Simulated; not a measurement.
# YWClO4 (C2/m): Cl_i (6-fold void), q = +1, part 2 of 2

How does the lattice of YWClO4 (C2/m) respond to Cl_i (6-fold void) at charge +1, and which states lie at the filling edge? The model is a cell of 56 host atoms with 1 Cl put in.

Plane-wave PAW DFT, PBEsol and r2SCAN; relaxation and single points of a defect supercell at fixed charge in a uniform background.

So far: Set-up; Relaxing the atoms, PBEsol.

### 2. Relaxing the atoms, PBEsol (continued)

Level of this step: plane-wave PAW DFT, PBEsol; relaxation of all atoms of a defect supercell at fixed charge in a uniform background; PAW set soft_1.

Step by step (22 of 27):

| step | energy less that of the first step (eV) | largest force component (eV/Å) |
| --- | --- | --- |
| 1 | 0.0000 | 3.7822 |
| 2 | -1.4073 | 0.7987 |
| 3 | -1.5144 | 0.3256 |
| 5 | -1.9186 | 1.0402 |
| 6 | -1.9976 | 2.1950 |
| 7 | -2.2530 | 0.6638 |
| 8 | -2.3906 | 0.3547 |
| 10 | -2.4104 | 0.2846 |
| 11 | -2.4418 | 0.1407 |
| 12 | -2.4438 | 0.0857 |
| 13 | -2.4478 | 0.0604 |
| 15 | -2.4502 | 0.0184 |
| 16 | -2.4508 | 0.0208 |
| 17 | -2.4516 | 0.0233 |
| 18 | -2.4529 | 0.0401 |
| 20 | -2.4562 | 0.2133 |
| 21 | -2.4637 | 0.3013 |
| 22 | -2.4862 | 0.2767 |
| 23 | -2.4912 | 0.2515 |
| 25 | -2.5141 | 0.0741 |
| 26 | -2.5159 | 0.0233 |
| 27 | -2.5169 | 0.0177 |

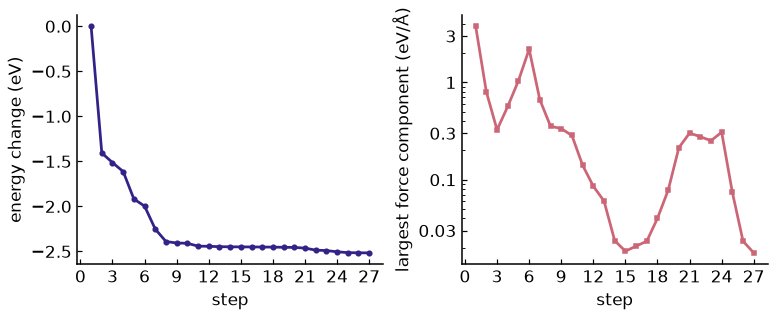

Energy and largest force along the relaxation.

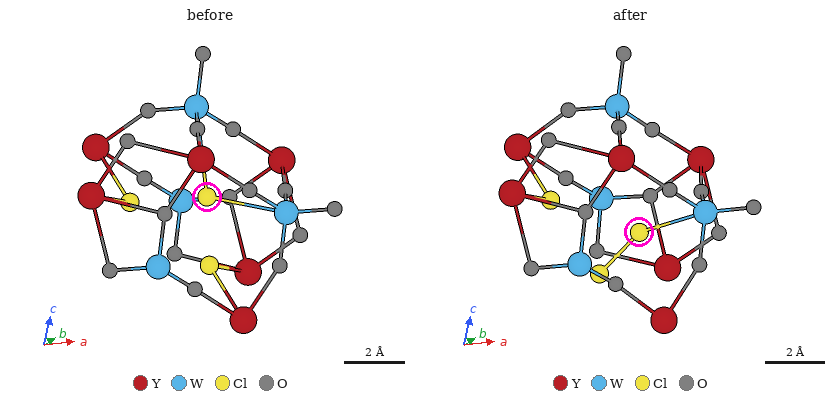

Before and after: the atoms that start within 5 Å of the centre. Cl57, which moves most, is ringed if it is among them.

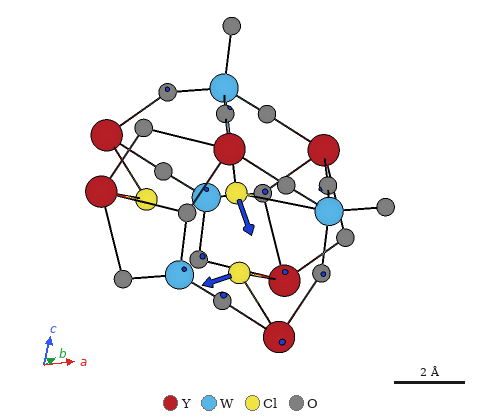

Displacements in the relaxation from the typed sites near the centre, scaled, the mean shift taken out; the longest in the cell stands for 1.54 Å.

The atoms that moved most (Å, from the sites as typed, ahead of the random displacement, the mean shift of all atoms taken out):

| atom | dx | dy | dz | length |
| --- | --- | --- | --- | --- |
| Cl57 | -0.106 | -0.802 | 1.312 | 1.541 |
| Cl18 | 0.246 | -0.975 | -0.426 | 1.092 |
| Cl23 | 0.101 | 0.045 | -0.355 | 0.372 |
| O50 | 0.207 | 0.051 | 0.054 | 0.220 |
| Y3 | -0.198 | 0.039 | -0.038 | 0.205 |
| O25 | -0.026 | 0.190 | -0.063 | 0.202 |
| O30 | 0.070 | 0.028 | 0.184 | 0.199 |
| Y6 | 0.164 | 0.032 | 0.031 | 0.170 |

The largest force component ends at 0.0177 eV/Å, within the tolerance of 0.02 eV/Å. The energy fell by 2.52 eV, counted from the randomly displaced start.

Neighbours of Cl57 at the end:

| atom | distance (Å) |
| --- | --- |
| Cl18 | 2.052 |
| O28 | 2.543 |
| O46 | 2.892 |
| O50 | 3.044 |
| O36 | 3.067 |
| W16 | 3.100 |
| Y6 | 3.224 |
| Cl22 | 3.280 |
| O44 | 3.332 |

Among the atoms that came to bonding distance: Cl18–Cl57 2.05 Å (from 2.59).

### 3. Single point

Defect states can disperse in a cell of this size, so the energy is taken again at a 2×2×2 shifted mesh, on the relaxed structure. This run also reports how far each state near the gap is spread.

The sampling is now a 2×2×2 shifted mesh.

File qp1.point/input.yaml:

```yaml
crystal:
  checkpoint: "../qp1.relax.run"
  host: checkpoint
total_charge: 1
basis:
  ecutwfc: 420
  xc_grid: 2
hamiltonian:
  xc: pbesol
  pseudopotentials: { kind: paw, paw: { folder: soft_1 }, xc_functional: pbe }
kpoints:
  mp_grid: { grid: [2, 2, 2], shift: [0.5, 0.5, 0.5] }
scf:
  occupations: { method: fermi_dirac, width: 0.01 }
  max_iter: 80
output:
  forces: true
  eigenvalues: true
  charged_corrections:
    epsilon: [[3.76, 0.0, 0.07], [0.0, 3.38, 0.0], [0.07, 0.0, 3.7]]
    static_epsilon: [[9.63, 0.0, -0.08], [0.0, 8.78, 0.0], [-0.08, 0.0, 8.85]]
    defect_position: [0.383192, 0.61277, 0.876004]
  eigenstates: { localisation: true }
  populations: true
  band_densities: [{ bands: [v1, v1] }, { bands: [c1, c1] }]
  write_density: true
  write_potential: true
  volumetric_format: npy
  elf: true
checkpoint:
  read: "../qp1.relax.run"
  write: "../qp1.point.run"
  compress: false
  write_wavefunctions: false
  write_every: 100000
```

The run is started by

```sh
> dft run input.yaml --threads 4 --pin off --max-ram 7536MiB --backend cpu --events-out ev --progress --plain --runs-dir out
```

Numbers of over 12 decimals in the logs are rounded to 6 here.

What it wrote:

```text
[...]
crystal.checkpoint: the structure is that of <dir>, a `relax` run, at its step 27: its result, under pbesol at a charge of 1 e; 57 atoms read, 0 with a starting moment; crystal.structure_sha256 for this input is
[...]
Crystal: 57 atoms, lattice volume = 962.033 Å³
Basis set: ecut = 420 eV, 18833 PW (Γ), exchange–correlation on 144×144×180 points (8 copies of the dense FFT grid, shifted against one another)
Bands: 284, of which v1, the nominal top of the filled ones, is band 227 counted from 1 (226 counted from 0)
Symmetry: 1 space group operations
[...]
k-points: 4 of 8 (time reversal used)
[...]
Stability of the state it starts from, as read at its close in the unpolarized treatment: not read negative (Ritz values of 1 − χ₀K, real part plus size of imaginary part, from 1.0 to 1.2, by its mixing steps under no symmetry)
[...]
iter 1 solved again at ethr=2.88e-7 eV; its pass at ethr=3.10e-3 eV (dr2=1.31e-3 eV) is discarded
[...]
SCF iter   6: F=-139986.486152 eV  HF=-139986.486152 eV  |F-HF|=2.87e-8  |Δ(HF+E_count)|=   4.41e-8  Δρ=2.42e-6  dr2=6.00e-8  ethr=2.20e-11  ⟨swp⟩=10.0  Hψ=6920  notcnv=0
SCF 1 converged in 6 iterations: F = -139986.486152 eV  dr2 = 6.00e-8
[...]
SCF converged after 6 iterations
Free energy (F): -139986.486152 eV
[...]
Internal energy: -139986.486152 eV  (E = F + TS)
E sigma→0 (E₀):  -139986.486152 eV
Fermi energy:    6.433263 eV
[...]
--- Forces (eV/Å), atoms counted from 1 ---
  atom   1  Y      0.00812645     0.00630408     0.00683511
  atom   2  Y      0.01686558    -0.00564222    -0.00136461
  [... 6 atoms left out ...]
  atom   9  W      0.00164626     0.01166509     0.00651204
  [... 6 atoms left out ...]
  atom  16  W     -0.00343414    -0.01795922    -0.00635454
  [... 1 atom left out ...]
  atom  18  Cl    -0.00981369     0.00632671    -0.00226781
  [... 3 atoms left out ...]
  atom  22  Cl    -0.00451398    -0.00530197     0.00100248
  [... 5 atoms left out ...]
  atom  28  O     -0.00792991     0.00117828    -0.00200511
  atom  29  O      0.00102023    -0.00705169     0.00431456
  [... 8 atoms left out ...]
  atom  38  O     -0.00941255    -0.01122875    -0.01380130
  [... 10 atoms left out ...]
  atom  49  O     -0.01014446    -0.01338178    -0.00090050
  [... 6 atoms left out ...]
  atom  56  O      0.01031247     0.02099691    -0.00604692
  atom  57  Cl     0.00662446    -0.00564294     0.00624949
  max |Σ_I F_I| component: 5.11e-5 eV/Å
[...]
F Makov-Payne    = n/a  (the rows are of the electrons' constant alone; dft place-levels tells what screens the charge)
[...]
--- Band table (eV) ---
[...]
[... further k-points left out ...]
--- Löwdin populations: 57 sites ---
  site symbol       q [e]
     0      Y      9.9174
     1      Y      9.9223
  [... 6 atoms left out ...]
     8      W     12.1703
  [... 6 atoms left out ...]
    15      W     12.1932
  [... 1 atom left out ...]
    17     Cl      6.8957
  [... 3 atoms left out ...]
    21     Cl      7.3406
  [... 5 atoms left out ...]
    27      O      6.5834
    28      O      6.5795
  [... 8 atoms left out ...]
    37      O      6.5657
  [... 10 atoms left out ...]
    48      O      6.5484
  [... 6 atoms left out ...]
    55      O      6.5299
    56     Cl      6.8969
  spilling = 0.004842 (of n_electrons = 454.000000)
--- Band densities, each state counted as filled ---
  window                                       electrons  max residual (eV)  cut levels
  bands: [v1, v1]                               2.000000             1.8e-9           0
  bands: [c1, c1]                               2.000000             1.0e-4           0
```

It took 89 s on 4 threads of Arm Neoverse V1, shared host; peak memory 4.9 GiB; 5.8 min of CPU time.

The column dr2 measures how far the density is from self-consistency, as an energy; F and HF (Harris–Foulkes) agree once it is small.

Under PBEsol at a 2×2×2 shifted mesh the largest force component on this structure is 0.03 eV/Å.

From eigenstates.tsv, first k-point; energies on the run's zero. The participation number counts the atoms that a state is spread over, of 57; bands count from 0.

| spin | band | energy (eV) | occupation | participation | largest share on | share |
| --- | --- | --- | --- | --- | --- | --- |
| both | 221 | 4.932 | 2.00 | 6.2 | Cl22 | 0.31 |
| both | 222 | 4.958 | 2.00 | 9.2 | Cl21 | 0.19 |
| both | 223 | 4.992 | 2.00 | 9.5 | Cl19 | 0.23 |
| both | 224 | 5.038 | 2.00 | 5.3 | Cl19 | 0.33 |
| both | 225 | 5.121 | 2.00 | 7.1 | Cl21 | 0.21 |
| both | 226 | 5.397 | 2.00 | 4.7 | Cl21 | 0.23 |
| both | 227 | 7.466 | 0.00 | 3.3 | Cl18 | 0.39 |
| both | 228 | 8.908 | 0.00 | 19.5 | W15 | 0.13 |
| both | 229 | 8.944 | 0.00 | 21.5 | W16 | 0.11 |
| both | 230 | 9.022 | 0.00 | 22.8 | W10 | 0.11 |
| both | 231 | 9.144 | 0.00 | 18.7 | W11 | 0.16 |

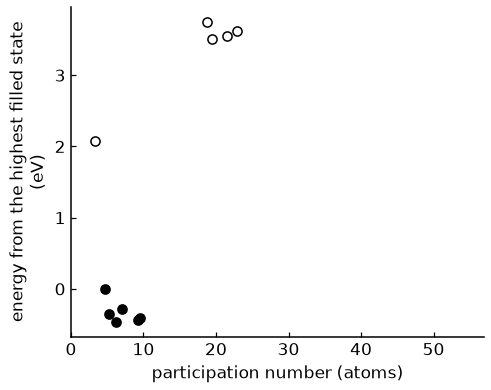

States next to the filling edge at the first k-point: energy against spread. Filled marks are occupied, open marks empty.

Under PBEsol at the first k-point of a 2×2×2 shifted mesh, the highest filled state is spread over 5 of 57 atoms, and the lowest empty one, 2.07 eV above it, is spread over 3 of 57 atoms.

Valence electrons by atom (Löwdin), nearest atoms first, with the excess over far atoms of the same element, which can also hold differences between inequivalent host sites (the log counts sites from 0):

| atom | distance from the centre (Å) | electrons | excess |
| --- | --- | --- | --- |
| Cl57 | 1.54 | 6.897 | -0.440 |
| O28 | 2.58 | 6.583 | 0.024 |
| Cl22 | 2.58 | 7.341 | 0.004 |
| O56 | 2.66 | 6.530 | -0.029 |
| O49 | 2.74 | 6.548 | -0.011 |
| O29 | 2.74 | 6.579 | 0.020 |
| W16 | 2.97 | 12.193 | 0.022 |
| W9 | 3.08 | 12.170 | 0.000 |

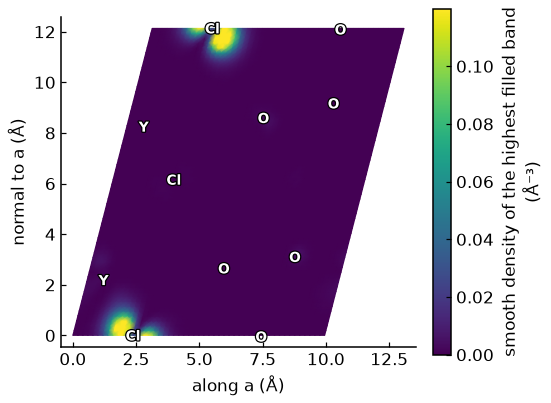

Smooth density of the highest filled band in the ac plane at fractional y = 0.613, through the centre, with atoms of Y and Cl and O within 0.45 Å of it.

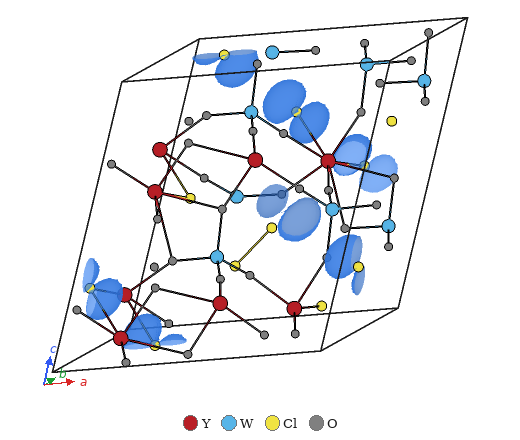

Surface of smooth density of the highest filled band = 0.029 Å⁻³, which holds about 70 % of the integral of its size. Bonds to atoms that aren't drawn are left out.

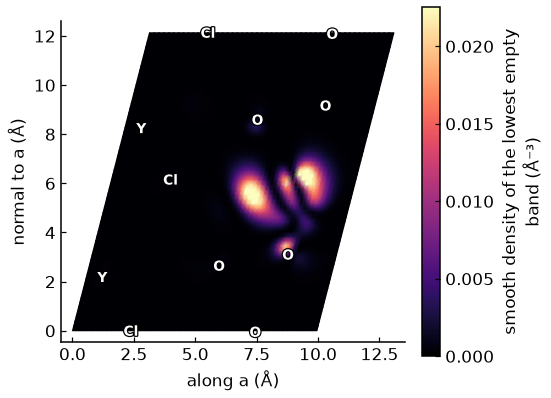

Smooth density of the lowest empty band in the ac plane at fractional y = 0.613, through the centre, with atoms of Y and Cl and O within 0.45 Å of it.

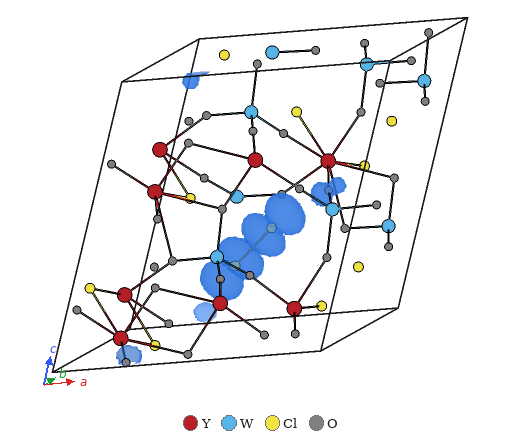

Surface of smooth density of the lowest empty band = 0.047 Å⁻³, which holds about 70 % of the integral of its size. Bonds to atoms that aren't drawn are left out.

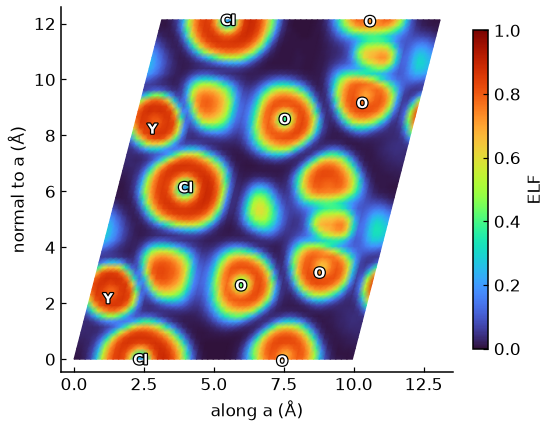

ELF in the ac plane at fractional y = 0.613, through the centre, with atoms of Y and Cl and O within 0.45 Å of it. It is the smooth field of the valence electrons, not physical close to the nuclei.

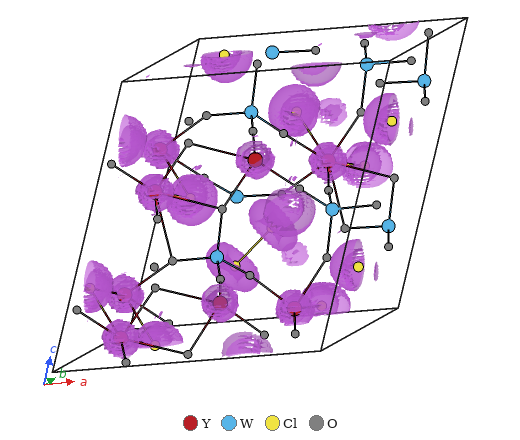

Surface of ELF = 0.85. Bonds to atoms that aren't drawn are left out.

### 4. Single point, r2SCAN

r2SCAN on the same structure is run to see how far the result rests on the functional, though not on the errors that semilocal functionals share; the sampling changes too, to one point at (¼, ¼, ¼), so differences hold both changes. This run also reports how far each state near the gap is spread.

The sampling is now one point at (¼, ¼, ¼).

qp1.r2scan/input.yaml, as its differences from qp1.point/input.yaml of step 3:

```diff
@@ -5,9 +5,9 @@
 basis:
-  ecutwfc: 420
+  ecutwfc: 500
   xc_grid: 2
 hamiltonian:
-  xc: pbesol
-  pseudopotentials: { kind: paw, paw: { folder: soft_1 }, xc_functional: pbe }
+  xc: r2scan
+  pseudopotentials: { kind: paw, paw: { folder: soft_1 } }
 kpoints:
-  mp_grid: { grid: [2, 2, 2], shift: [0.5, 0.5, 0.5] }
+  mp_grid: { grid: [1, 1, 1], shift: [0.25, 0.25, 0.25] }
 scf:
@@ -30,4 +30,3 @@
 checkpoint:
-  read: "../qp1.relax.run"
-  write: "../qp1.point.run"
+  write: "../qp1.r2scan.run"
   compress: false
```

What it wrote:

```text
[...]
Crystal: 57 atoms, lattice volume = 962.033 Å³
Basis set: ecut = 500 eV, 24433 PW (Γ), exchange–correlation on 150×160×192 points (8 copies of the dense FFT grid, shifted against one another)
Bands: 284, of which v1, the nominal top of the filled ones, is band 227 counted from 1 (226 counted from 0)
Symmetry: 1 space group operations
[...]
k-points: 1
[...]
SCF iter   1: F=—  HF=-142119.516699 eV  |F-HF|=—  |Δ(HF+E_count)|=         —  Δρ=9.19e-2  dr2=1.35e2  dr2_τ=9.77e0  ethr=3.10e-3  ⟨swp⟩=6.0  Hψ=947  notcnv=0  defer=36
[...]
SCF iter  13: F=-142091.140323 eV  HF=-142091.140323 eV  |F-HF|=2.02e-8  |Δ(HF+E_count)|=   1.80e-7  Δρ=2.50e-6  dr2=5.90e-8  dr2_τ=5.81e-9  ethr=2.20e-11  ⟨swp⟩=19.0  Hψ=2474  notcnv=0
SCF 1 converged in 13 iterations: F = -142091.140323 eV  dr2 = 5.90e-8
[...]
SCF converged after 13 iterations
[...]
atom  56  O      0.05106902     0.00094289     0.34245901
  atom  57  Cl     0.01988494    -0.15564820    -0.07411857
  max |Σ_I F_I| component: 1.81e-3 eV/Å
[...]
--- Band table (eV) ---
[...]
--- Löwdin populations: 57 sites ---
  site symbol       q [e]
     0      Y      9.7990
     1      Y      9.8047
  [... 6 atoms left out ...]
     8      W     12.0524
  [... 6 atoms left out ...]
    15      W     12.0739
  [... 1 atom left out ...]
    17     Cl      6.9040
  [... 3 atoms left out ...]
    21     Cl      7.3822
  [... 5 atoms left out ...]
    27      O      6.6334
    28      O      6.6290
  [... 8 atoms left out ...]
    37      O      6.6168
  [... 10 atoms left out ...]
    48      O      6.5956
  [... 6 atoms left out ...]
    55      O      6.5769
    56     Cl      6.9052
  spilling = 0.004790 (of n_electrons = 454.000000)
--- Band densities, each state counted as filled ---
  window                                       electrons  max residual (eV)  cut levels
  bands: [v1, v1]                               2.000000             1.6e-9           0
  bands: [c1, c1]                               2.000000             1.4e-4           0
[key lines of the parts left out:]
Free energy (F): -142091.140323 eV
Fermi energy:    6.303014 eV
```

It took 49 s on 4 threads; peak memory 2.4 GiB; 3.2 min of CPU time.

Under r2SCAN at one point at (¼, ¼, ¼) the largest force component on this structure is 0.37 eV/Å, so it isn't at rest in these settings.

Under r2SCAN at one point at (¼, ¼, ¼), the highest filled state is spread over 5 of 57 atoms, and the lowest empty one, 2.36 eV above it, is spread over 3 of 57 atoms.

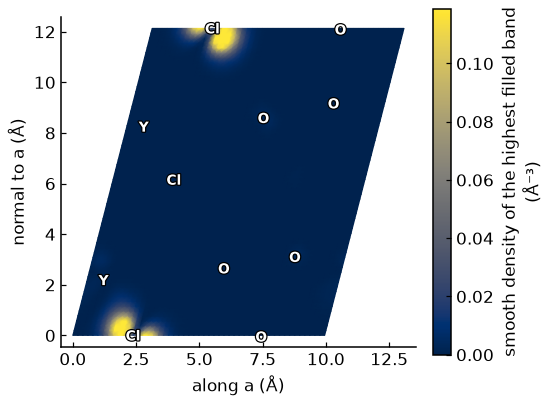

Smooth density of the highest filled band in the ac plane at fractional y = 0.613, through the centre, with atoms of Y and Cl and O within 0.45 Å of it.

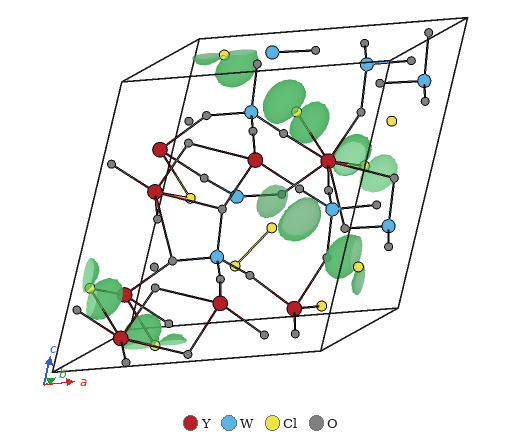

Surface of smooth density of the highest filled band = 0.03 Å⁻³, which holds about 70 % of the integral of its size. Bonds to atoms that aren't drawn are left out.

From the caveats of place-levels on the PBEsol run of this state at a 2×2×2 shifted mesh, each cut to its opening words:

- charge +1: its alignment with the host at atomic sites is doubtful: a part of the defect, Cl at [0.2730, 0.9266, 0.5932], stands 3.14 Å off the defect's place or the [...]
- charge +1: its displacements don't fall off away from the defect: farther atoms stand 0.058 Å off the host's places

### 5. Results

* charge: +1
* total moment: none, the run has no spin polarisation
* energy gained in the first finished relaxation of this state as set up: 2.52 eV, from the start as set up
* largest displacement from the places given at the start (PBEsol): 1.54 Å
* neighbours of Cl57 (PBEsol): Cl 2.05, O 2.54, O 2.89, O 3.04, O 3.07, W 3.10 Å
* correction by place-levels, image charge and alignment (PBEsol): 0.41 eV
* highest filled state at the first k-point (PBEsol, 2×2×2 shifted mesh): spread over 5 of 57 atoms
* lowest empty state at the first k-point (PBEsol, 2×2×2 shifted mesh): 2.07 eV above it, spread over 3 of 57 atoms
* highest filled state at the first k-point (r2SCAN, one point at (¼, ¼, ¼)): spread over 5 of 57 atoms
* lowest empty state at the first k-point (r2SCAN, one point at (¼, ¼, ¼)): 2.36 eV above it, spread over 3 of 57 atoms

**Reading.** At charge +1 the cell relaxes by 2.52 eV from its start (a figure that depends in part on that start) in its first finished relaxation; after the last one (PBEsol) atoms stand up to 1.54 Å from the places given at the start; at the first k-point (PBEsol, 2×2×2 shifted mesh) the highest filled state is spread over 5 of 57 atoms and the lowest empty one lies 2.07 eV above it. place-levels (PBEsol) holds charge +1 at 0 μB, and puts (+1/0) at 0.67 eV above the valence top, with a gap of 3.19 eV. The energy fell by 2.517 eV from the randomly displaced start; against the sites as typed, Cl57 ends farthest off, by 1.54 Å, once the mean shift is taken out. Cl57 ends 1.54 Å from where it was put, so the defect's name tells the start alone. Against a neutral run at the same places, place-levels reads the difference in charge as narrow (1.63 Å where it is widest against the cell, wide from 1.66 Å); the carrier so read can be that of either run. Limits (PBEsol results): PBEsol makes the gap too small and tends to spread out bound carriers; spin–orbit coupling, which can matter with heavy atoms, is left out.

[Logs are printed without paths, hosts, clocks, repeated set-up lines and the standing remarks that a program may print on its own settings, such as how far it seeks lower states.]

[Hosts, paths, dates, database ids (printed as entryN), source tags and the programs' standing remarks are cut or masked in the printed files.]

[A defect's name tells the site on which it was built; relaxed atoms can leave that site.]

[For some hosts the program warned that the k-mesh of the response run may be too coarse for force constants and the static dielectric constant; such warnings are not shown here.]
